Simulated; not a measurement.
# Structure of YAu

YAu (space group Pm3̄m, No. 221); a = 3.549 Å. Cell and atoms were relaxed with PBEsol.

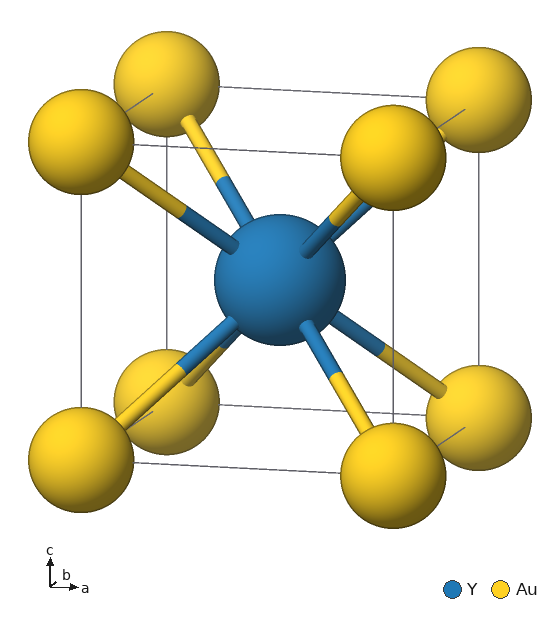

Thin lines mark the conventional cell.

Around each Y lie eight Au and six Y, eight at 3.07 Å and six at 3.55 Å. Around each Au lie eight Y, at the corners of a regular cube, 3.07 Å away.

With 1 formula unit in a cell of 44.7 Å³ the density is 10.62 g/cm³.

Cost of the run (cell relaxation, PBEsol, YAu, 2 atoms, k-mesh 12×12×12, cutoff 420 eV): 4.7 s of wall time on 4 threads of Intel Xeon Platinum 8259CL at 2.50GHz (Skylake/Cascade Lake), shared host.
